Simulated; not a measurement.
# Sharvin conductance of Al (Fm-3m)

Wanted: the ballistic conductance of Al (Fm-3m) along low-index directions, as a figure of merit for narrow wires.

Program: an electronic-structure code. Level of theory: plane-wave DFT, PBEsol, PAW files; ballistic transport by layer matching (Landauer), zero bias. Results are calculated unless marked as measured.

### Step 1. Starting point

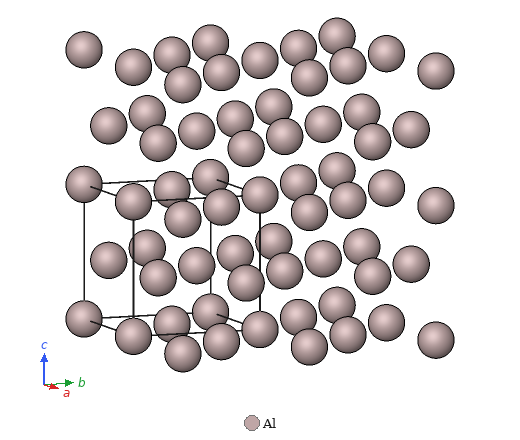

The starting structure, seen slightly off an axis (aluminium light grey). 2×2×2 cells are drawn. This picture shows the conventional cell, with its axes. Some periodic images of atoms are drawn too.

### Step 2. Ground state

A single point of the primitive cell comes first: the pressure and the density of states show where the cell and the Fermi level stand, and the states by energy give velocity sums over the whole Fermi surface.

The input, input.yaml:

```yaml
crystal:
  lattice:
    - [0.0, 2.024805, 2.024805]
    - [2.024805, 0.0, 2.024805]
    - [2.024805, 2.024805, 0.0]
  atoms:
    - { symbol: Al, position: [0.0, 0.0, 0.0] }
hamiltonian:
  xc: pbesol
scf:
  occupations: { method: fermi_dirac, width: 0.1 }
kpoints:
  mp_grid: { grid: [17, 17, 17] }
output:
  states_by_energy: { minimum_broadening: 0.025 }
  dos: { projected: false, e_range: [-8, 6], de: 0.05 }
  forces: true
  stress: true
```

Command:

```bash
dft run input.yaml --threads 2 --pin off --max-ram 4096MiB --backend cpu --events-out ev --progress --plain --runs-dir out
```

Numbers of over 12 decimals in the logs are rounded to 6 here.

The log of the run:

```text
Engine: dft, aarch64-unknown-linux-gnu
Pseudopotentials: kind: paw
Pseudopotential: Al, paw, valence charge 3, recommended cutoff 420 eV (normal), Al.paw
Functional definition: PBEsol
  exchange = pbesol_x
  correlation = pbesol_c
Crystal: 1 atoms, lattice volume = 16.603 Å³
Basis set: ecut = 420 eV, 331 PW (Γ), exchange–correlation on 40×40×40 points (8 copies of the dense FFT grid, shifted against one another)
Bands: 6, of which v1, the nominal top of the filled ones, is band 2 counted from 1 (1 counted from 0)
Symmetry: 48 space group operations
Space group: Fm-3m (ITA 225), of the structure as read, at distance tolerance 2.6e-5 Å
k-points: 165 of 4913
Non-local potential: Al, projectors of the file, l = 0: 2, l = 1: 2, l = 2: 1
PAW form: soft (Blöchl's): semilocal exchange-correlation on the pseudo side does not see the compensation charge
PAW frozen core: Al, regenerated for the run's functional, and the local potential with it (the file was generated under x = pbe(κ = 0.804, μ = 0.219515), c = pbe(β = 0.066725))
PAW one-centre angular grid: Al, 110 points (default); XC on 64 Gauss nodes
Initial density: superposition of atomic densities (neutral atoms: chi_scale 0, normalization atom), corrected by the library's trained network
Initial wavefunctions: pseudopotential atomic-orbital guess
Functional: x = pbesol(κ = 0.804, μ = 0.123457), c = pbesol(β = 0.046)
SCF iter   1: F=—  HF=-524.554410 eV  |F-HF|=—  |Δ(HF+E_count)|=         —  Δρ=6.25e-4  dr2=2.22e-5  ethr=1.77e-3  ⟨swp⟩=4.8  Hψ=8504  notcnv=0
preconditioner: auto → none  [metal: Δε(μ)=0.046 eV  Ē_g=13.133 eV  σ=0.100 eV  W_gap=0.11  n_scr=0 (ndim 8)  ℏωp=15.8 eV  f_vac=0.000  D(μ)=0.39/eV (n_scr^D=0)]
SCF iter   2: F=—  HF=-524.554440 eV  |F-HF|=—  |Δ(HF+E_count)|=   3.02e-5  Δρ=3.17e-4  dr2=5.56e-6  ethr=7.41e-7  ⟨swp⟩=2.0  Hψ=2515  notcnv=0
iter 3 did not close the SCF: its close was put off for the readings that it lacked (scf_convergence_deferred on its scf_iter line)
SCF iter   3: F=-524.554447 eV  HF=-524.554447 eV  |F-HF|=2.06e-8  |Δ(HF+E_count)|=   6.43e-6  Δρ=1.72e-5  dr2=5.53e-8  ethr=1.85e-7  ⟨swp⟩=1.0  Hψ=949  notcnv=0
iter 4 did not close the SCF: its close was put off for the readings that it lacked (scf_convergence_deferred on its scf_iter line)
SCF iter   4: F=-524.554447 eV  HF=-524.554447 eV  |F-HF|=2.99e-9  |Δ(HF+E_count)|=   1.51e-8  Δρ=6.54e-6  dr2=7.90e-9  ethr=1.84e-9  ⟨swp⟩=1.1  Hψ=961  notcnv=0
iter 5 did not close the SCF: its close was put off for the readings that it lacked (scf_convergence_deferred on its scf_iter line)
SCF iter   5: F=-524.554447 eV  HF=-524.554447 eV  |F-HF|=8.07e-12  |Δ(HF+E_count)|=   2.73e-9  Δρ=3.64e-7  dr2=2.36e-11  ethr=2.63e-10  ⟨swp⟩=1.0  Hψ=946  notcnv=0
SCF iter   6: F=-524.554447 eV  HF=-524.554447 eV  |F-HF|=1.14e-12  |Δ(HF+E_count)|=  8.87e-12  Δρ=1.24e-7  dr2=2.83e-12  ethr=1.00e-12  ⟨swp⟩=1.7  Hψ=3185  notcnv=0
SCF 1 converged in 6 iterations: F = -524.554447 eV  dr2 = 2.83e-12
  greatest PAW one-centre occupation: 0.449 electrons in one spin orbital (limit 2), on the Al atom at site 0 (counted from 0), in its partial waves of l = 0
NSCF: frozen V_eff on 8 k-points
SCF converged after 6 iterations
Free energy (F): -524.554447 eV
Harris-Foulkes:  -524.554447 eV  (|F-HF|=1.14e-12)
Internal energy: -524.541751 eV  (E = F + TS)
E sigma→0 (E₀):  -524.548099 eV
Entropy (-TS):   -0.012695 eV (-12.695 meV/atom)
Fermi energy:    7.808018 eV
--- Per-component energies (eV) ---
  E_band       = 10.256939
  E_kinetic    = 22.731502
  E_local      = 9.667204  (includes V_loc(G=0)·N_el)
  E_nonlocal   = 10.344201
  E_hartree    = 0.102567
  E_xc         = -39.350782
  E_vxc        = -29.091965  (∫ρ·V_xc dr)
  E_paw        = -454.692528  (= ΣΔE_a)
  E_vpaw       = -3.599136  (= ΣTr[D̂ρ^β])
  E_aug_tail   = -0.000003  (compensation charges beyond the density's cutoff)
  E_ewald      = -73.363052
  E_core_change = 0.019139  (= ΣΔE_core)
  E_smearing   = -0.012695  (= −TS)
  E_closure    = 0.000000  (closes the sum)
  Σ components = -524.554447   (vs F -524.554447, Δ=0.00e0)
--- Forces (eV/Å), atoms counted from 1 ---
  atom   1  Al    -0.00000000    -0.00000000     0.00000000
  max |Σ_I F_I| component: 1.64e-32 eV/Å
--- Stress (GPa, compression-positive) ---
       -1.991614      -0.000000       0.000000
       -0.000000      -1.991614       0.000000
       -0.000000       0.000000      -1.991614
  P = ⅓ Tr σ = -1.9916 GPa (-19.916 kbar)
--- Band table (eV; the first three rows and the last of 165) ---
  k-point 0: bands = ["-3.2591", "20.2999", "20.2999", "20.2999", "21.8143", "21.8143"]
  k-point 1: bands = ["-3.1655", "18.6977", "19.9716", "19.9716", "22.2854", "22.2854"]
  k-point 2: bands = ["-2.8851", "16.3669", "19.4453", "19.4453", "22.4622", "23.1971"]
  k-point 164: bands = ["6.2467", "7.2649", "8.3331", "9.1415", "22.8228", "23.5458"]
```

Run time: 29 s. Hardware: 2 threads of Arm Neoverse V2, shared host; peak memory 0.61 GiB.

Reading the cycles: dr2 is the Hartree energy of the density residual (eV), the measure of convergence; HF is the Harris–Foulkes estimate of the energy, which meets the free energy F at convergence.

Numbers from this step:

```yaml
free_energy: -524.5544 eV
energy_at_zero_smearing: -524.5481 eV
fermi_energy: 7.808 eV
pressure: -1.992 GPa
```

The density of states has structure finer than the step of the table below, so its rows give means over 0.5 eV, whole bins alone (the curve runs from -8 to 6 eV). Peaks (eV: height): -4.80: 0.348, -3.55: 0.400, -2.70: 0.414, -1.55: 0.378, -0.55: 0.461, 5.60: 0.624.

Cut short of the highest computed levels, where the bands run out. Density of states against energy, zero at the Fermi level; means over each step:

| energy (eV) | density of states (states/eV a cell) |
| --- | --- |
| -7.5 | 0.225 |
| -7.0 | 0.242 |
| -6.5 | 0.257 |
| -6.0 | 0.273 |
| -5.5 | 0.289 |
| -5.0 | 0.322 |
| -4.5 | 0.323 |
| -4.0 | 0.305 |
| -3.5 | 0.353 |
| -3.0 | 0.386 |
| -2.5 | 0.378 |
| -2.0 | 0.343 |
| -1.5 | 0.342 |
| -1.0 | 0.411 |
| -0.5 | 0.407 |
| 0.0 | 0.366 |
| 0.5 | 0.430 |
| 1.0 | 0.440 |
| 1.5 | 0.423 |
| 2.0 | 0.445 |
| 2.5 | 0.463 |
| 3.0 | 0.473 |
| 3.5 | 0.479 |
| 4.0 | 0.499 |
| 4.5 | 0.510 |
| 5.0 | 0.550 |
| 5.5 | 0.595 |

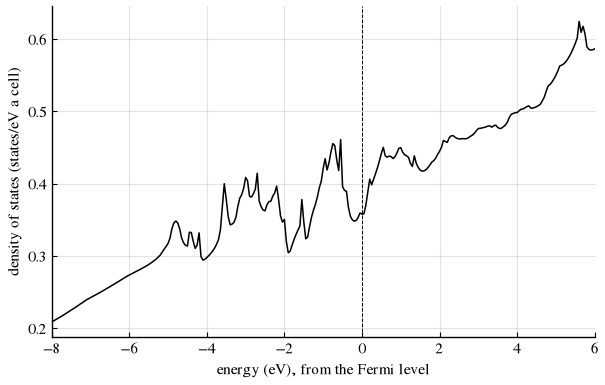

Density of states against energy.

The pressure of -2.0 GPa shows that this functional would shrink the cell, by an amount that the stiffness sets; the lattice is kept as given.

### Step 3. Current along the normal of (100)

System of this step: Al. Symmetry: Fm-3m, No. 225, cubic system. Conventional cell: a = 4.050 Å, b = 4.050 Å, c = 4.050 Å, α = 90.00°, β = 90.00°, γ = 90.00°. Nearest to Al lie 12 Al at 2.86 Å. built on the (1 0 0) plane.

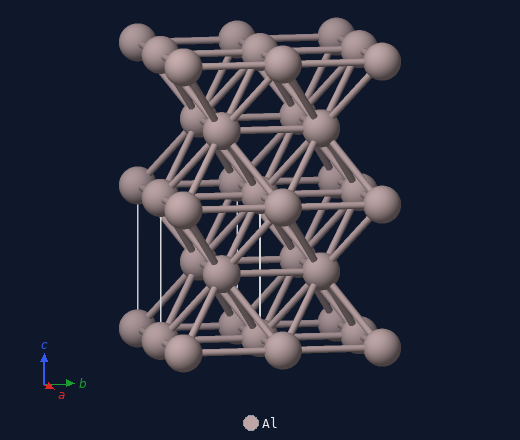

The cell of this step (aluminium light grey). 2×2×2 cells are drawn. Some periodic images of atoms are drawn too.

The input, input.yaml:

```yaml
crystal:
  lattice:
    - [2.8635066922, 0.0, 0.0]
    - [0.0, 2.8635066922, 0.0]
    - [0.0, 0.0, 4.04961]
  atoms:
    - { symbol: Al, position: [0.0, 0.0, 0.0] }
    - { symbol: Al, position: [0.5, 0.5, 0.5] }
hamiltonian:
  xc: pbesol
scf:
  occupations: { method: fermi_dirac, width: 0.1 }
kpoints:
  mp_grid: { grid: [14, 14, 10] }
output:
  transmission:
    leads: [[0, 0]]
    kmesh: [28, 28]
    e_range: [-0.27, 0.27]
    de: 0.036
```

The log of the run:

```text
[...]
Crystal: 2 atoms, lattice volume = 33.205 Å³
Basis set: ecut = 420 eV, 657 PW (Γ)
Bands: 7, of which v1, the nominal top of the filled ones, is band 3 counted from 1 (2 counted from 0)
Symmetry: 32 space group operations
[...]
k-points: 216 of 1960
[...]
SCF iter   1: F=—  HF=-1049.100265 eV  |F-HF|=—  |Δ(HF+E_count)|=         —  Δρ=7.07e-4  dr2=7.67e-5  ethr=1.77e-3  ⟨swp⟩=5.1  Hψ=12126  notcnv=0
[...]
SCF iter   6: F=-1049.100360 eV  HF=-1049.100360 eV  |F-HF|=2.27e-13  |Δ(HF+E_count)|=  2.81e-10  Δρ=1.15e-8  dr2=1.36e-14  ethr=7.42e-12  ⟨swp⟩=1.1  Hψ=4583  notcnv=0
SCF 1 converged in 6 iterations: F = -1049.100360 eV  dr2 = 1.36e-14
[...]
transmission: 60 of 600 steps passed
transmission: 120 of 600 steps passed
[...]
transmission: 600 of 600 steps passed
SCF converged after 6 iterations
Free energy (F): -1049.100360 eV
[...]
Internal energy: -1049.072200 eV  (E = F + TS)
E sigma→0 (E₀):  -1049.086280 eV
Entropy (-TS):   -0.028160 eV (-14.080 meV/atom)
Fermi energy:    7.826590 eV
[...]
--- Band table (eV; the first three rows and the last of 216) ---
[...]
--- Transmission ---
  basis      : 69 plane waves across, 5 finite elements along
  points     : 120, standing for a mesh of 28 x 28
  filling    : by the input's occupations and mesh, since the crystals that have channels conduct as metals do. If one of these is a semiconductor, that mesh has misplaced its level
  energies   : 16 from -0.270000 to 0.270000 eV about the Fermi level, 0.036000 eV apart; the leads are filled to 0.000000 eV, and channels, transmission and decay are at 0.018000 eV
  crystal 0  : Al2, at the sites [0, 0], period 4.0496 Å: whole cells are its period
    offset         : up to 0.0000 Å between an atom of the period and one for which it stands
    filled         : 6.0 meV over the level at which it is neutral
    channels       : 1.613520e0 a spin
    conductance    : 1.5347e15 S/m² at 300 K; may be off by some 0.0 % by where its bands' edges are placed, 4.9 % from the k-mesh, 0.1 % from the distance to neutral
    slowest decay  : 0.0192 /Å at (0.5000, 0.4286)
```

It took 30 s on 2 threads; peak memory 0.31 GiB; 58 s of CPU time.

Numbers from this step:

| Item | Value |
| --- | --- |
| free energy | -1049.1004 eV |
| energy at zero smearing | -1049.0863 eV |
| Fermi energy | 7.827 eV |
| cell area | 8.200 Å² |
| ballistic conductance of the lead | 1.53e15 S/m² |
| estimated errors of the lead's conductance | 0, 4.9, 0.1 % (band edges, k-mesh, distance from neutral) |
| lead conductance per cell | 1.624 G₀ |

Per spin. Table of open channels, zone mean, lead by energy, zero at the Fermi level:

| energy (eV) | open channels, zone mean, lead |
| --- | --- |
| -0.270 | 1.54 |
| -0.234 | 1.57 |
| -0.198 | 1.57 |
| -0.162 | 1.56 |
| -0.126 | 1.58 |
| -0.090 | 1.63 |
| -0.054 | 1.62 |
| -0.018 | 1.62 |
| 0.018 | 1.61 |
| 0.054 | 1.63 |
| 0.090 | 1.71 |
| 0.126 | 1.71 |
| 0.162 | 1.70 |
| 0.198 | 1.72 |
| 0.234 | 1.71 |
| 0.270 | 1.70 |

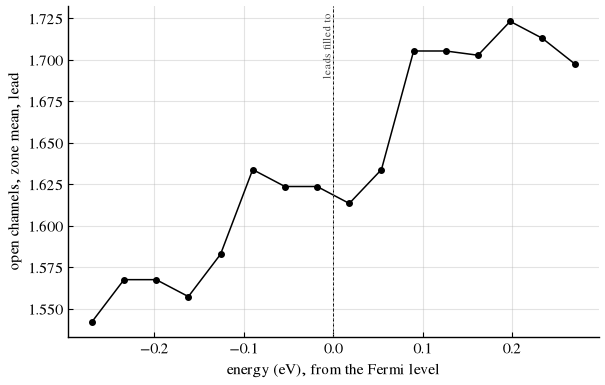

Open channels, zone mean, lead against energy.

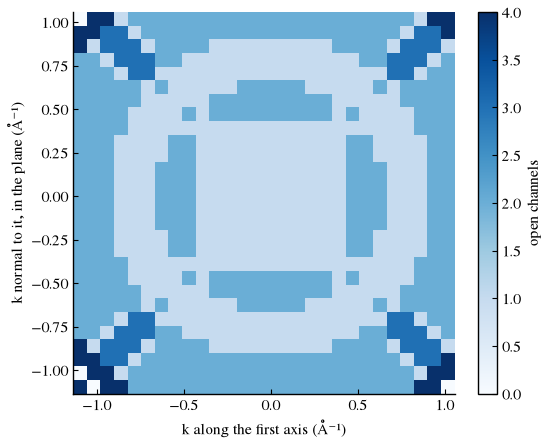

Open channels over k1 and k2. At -0.0180 eV from the Fermi level (the log's summary may quote the solved energy on the other side of it).

K parallel (0, 0); listed up to 1.5 Å⁻¹. The Im kz of the slowest decaying states by energy, zero at the Fermi level:

| energy (eV) | decay 1 (Å⁻¹) | decay 2 (Å⁻¹) | decay 3 (Å⁻¹) |
| --- | --- | --- | --- |
| -0.270 | 1.21 | 1.36 | - |
| -0.234 | 1.21 | 1.36 | - |
| -0.198 | 1.21 | 1.36 | - |
| -0.162 | 1.20 | 1.35 | - |
| -0.126 | 1.20 | 1.35 | 1.50 |
| -0.090 | 1.19 | 1.34 | 1.50 |
| -0.054 | 1.19 | 1.34 | 1.49 |
| -0.018 | 1.19 | 1.33 | 1.49 |
| 0.018 | 1.18 | 1.33 | 1.49 |
| 0.054 | 1.18 | 1.32 | 1.49 |
| 0.090 | 1.17 | 1.32 | 1.48 |
| 0.126 | 1.17 | 1.32 | 1.48 |
| 0.162 | 1.17 | 1.31 | 1.48 |
| 0.198 | 1.16 | 1.31 | 1.48 |
| 0.234 | 1.16 | 1.30 | 1.47 |
| 0.270 | 1.15 | 1.30 | 1.47 |

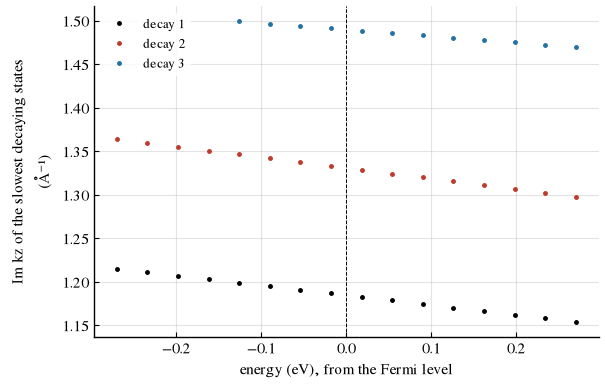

Im kz of the slowest decaying states against energy.

The program's largest error estimate for it is 4.9 %, from the k-mesh.

By hand: G/A = G0 N/A = 7.748×10⁻⁵ S × 1.624 / 8.200×10⁻²⁰ m² = 1.53×10¹⁵ S/m², with N the thermal mean of the channels per spin.

### Step 4. Current along the normal of (110)

The cell is set up so that its first two vectors span the (110) plane. A perfect crystal passes every channel, so the count of right-moving states at the Fermi level is the result.

This run holds the same structure in another cell (b 2.864 → 4.050 Å, c 4.050 → 2.864 Å).

The input, input.yaml:

```yaml
crystal:
  lattice:
    - [2.8635066922, 0.0, 0.0]
    - [0.0, 4.04961, 0.0]
    - [0.0, 0.0, 2.8635066922]
  atoms:
    - { symbol: Al, position: [0.0, 0.0, 0.0] }
    - { symbol: Al, position: [0.5, 0.5, 0.5] }
hamiltonian:
  xc: pbesol
scf:
  occupations: { method: fermi_dirac, width: 0.1 }
kpoints:
  mp_grid: { grid: [14, 10, 14] }
output:
  transmission:
    leads: [[0, 0]]
    kmesh: [28, 20]
    e_range: [-0.27, 0.27]
    de: 0.036
```

The log of the run:

```text
[...]
Crystal: 2 atoms, lattice volume = 33.205 Å³
Basis set: ecut = 420 eV, 657 PW (Γ)
Bands: 7, of which v1, the nominal top of the filled ones, is band 3 counted from 1 (2 counted from 0)
Symmetry: 32 space group operations
[...]
k-points: 216 of 1960
[...]
SCF iter   1: F=—  HF=-1049.100267 eV  |F-HF|=—  |Δ(HF+E_count)|=         —  Δρ=7.07e-4  dr2=7.67e-5  ethr=1.77e-3  ⟨swp⟩=5.1  Hψ=12126  notcnv=0
[...]
SCF iter   6: F=-1049.100360 eV  HF=-1049.100360 eV  |F-HF|=0.00e0  |Δ(HF+E_count)|=  2.78e-10  Δρ=1.14e-8  dr2=1.30e-14  ethr=7.40e-12  ⟨swp⟩=1.1  Hψ=4573  notcnv=0
SCF 1 converged in 6 iterations: F = -1049.100360 eV  dr2 = 1.30e-14
[...]
transmission: 68 of 660 steps passed
transmission: 132 of 660 steps passed
[...]
transmission: 660 of 660 steps passed
SCF converged after 6 iterations
Free energy (F): -1049.100360 eV
[...]
Internal energy: -1049.072200 eV  (E = F + TS)
E sigma→0 (E₀):  -1049.086280 eV
Entropy (-TS):   -0.028160 eV (-14.080 meV/atom)
Fermi energy:    7.826590 eV
[...]
--- Band table (eV; the first three rows and the last of 216) ---
[...]
--- Transmission ---
  basis      : 101 plane waves across, 4 finite elements along
  points     : 165, standing for a mesh of 28 x 20
[...]
crystal 0  : Al2, at the sites [0, 0], period 2.8635 Å: whole cells are its period
[...]
filled         : 2.9 meV over the level at which it is neutral
    channels       : 2.212500e0 a spin
[...]
slowest decay  : 0.0141 /Å at (0.5000, 0.4000)
```

Run time: 82 s. Hardware: 2 threads; peak memory 0.31 GiB; 2.6 min of CPU time.

This step gave:

```
cell area                                  : 11.60 Å²
ballistic conductance of the lead          : 1.47e15 S/m²
estimated errors of the lead's conductance : 0, 5.7, 0.1 % (band edges, k-mesh, distance from neutral)
lead conductance per cell                  : 2.204 G₀
```

Per spin. Table of open channels, zone mean, lead by energy, zero at the Fermi level:

| energy (eV) | open channels, zone mean, lead |
| --- | --- |
| -0.270 | 2.07 |
| -0.234 | 2.11 |
| -0.198 | 2.09 |
| -0.162 | 2.09 |
| -0.126 | 2.12 |
| -0.090 | 2.16 |
| -0.054 | 2.17 |
| -0.018 | 2.21 |
| 0.018 | 2.21 |
| 0.054 | 2.26 |
| 0.090 | 2.23 |
| 0.126 | 2.24 |
| 0.162 | 2.26 |
| 0.198 | 2.28 |
| 0.234 | 2.29 |
| 0.270 | 2.25 |

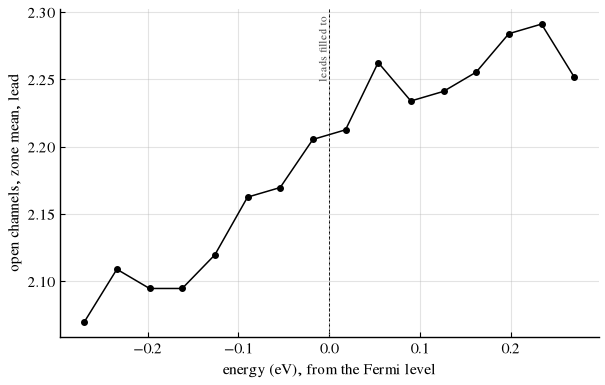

Open channels, zone mean, lead against energy.

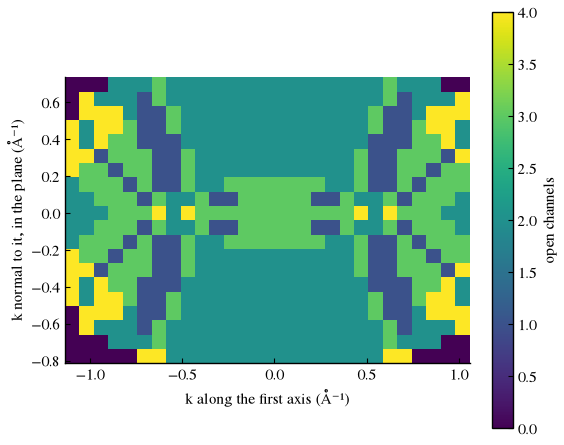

Open channels over k1 and k2. At -0.0180 eV from the Fermi level (the log's summary may quote the solved energy on the other side of it).

K parallel (0, 0); listed up to 1.5 Å⁻¹. Table of Im kz of the slowest decaying states by energy, zero at the Fermi level:

| energy (eV) | decay 1 (Å⁻¹) | decay 2 (Å⁻¹) |
| --- | --- | --- |
| -0.270 | 1.36 | 1.37 |
| -0.234 | 1.35 | 1.37 |
| -0.198 | 1.35 | 1.37 |
| -0.162 | 1.34 | 1.36 |
| -0.126 | 1.34 | 1.36 |
| -0.090 | 1.34 | 1.36 |
| -0.054 | 1.33 | 1.35 |
| -0.018 | 1.33 | 1.35 |
| 0.018 | 1.32 | 1.35 |
| 0.054 | 1.32 | 1.34 |
| 0.090 | 1.31 | 1.34 |
| 0.126 | 1.31 | 1.34 |
| 0.162 | 1.31 | 1.33 |
| 0.198 | 1.30 | 1.33 |
| 0.234 | 1.30 | 1.33 |
| 0.270 | 1.29 | 1.32 |

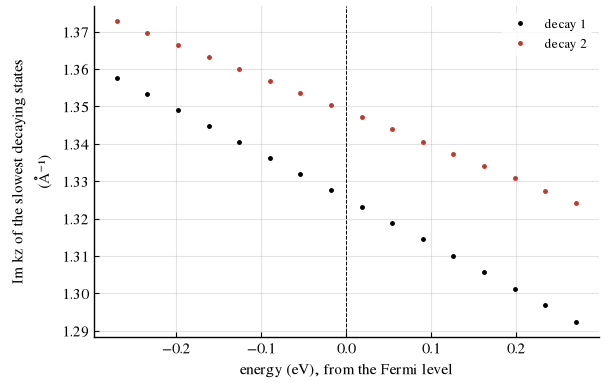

Im kz of the slowest decaying states, plotted against energy.

The ballistic conductance of the lead is 1.5e15 S/m², 4.1 % under the 1.5e15 S/m² of the last finished run, within the error estimates, leads' steps apart, of 4.9 and 5.7 %.

(Continued in part 2 of 2.)

[Logs are printed without paths, hosts, clocks, repeated set-up lines and the standing remarks that a program may print on its own settings, such as how far it seeks lower states.]

[Hosts, paths, dates, database ids (printed as entryN), source tags and the programs' standing remarks are cut or masked in the printed files.]
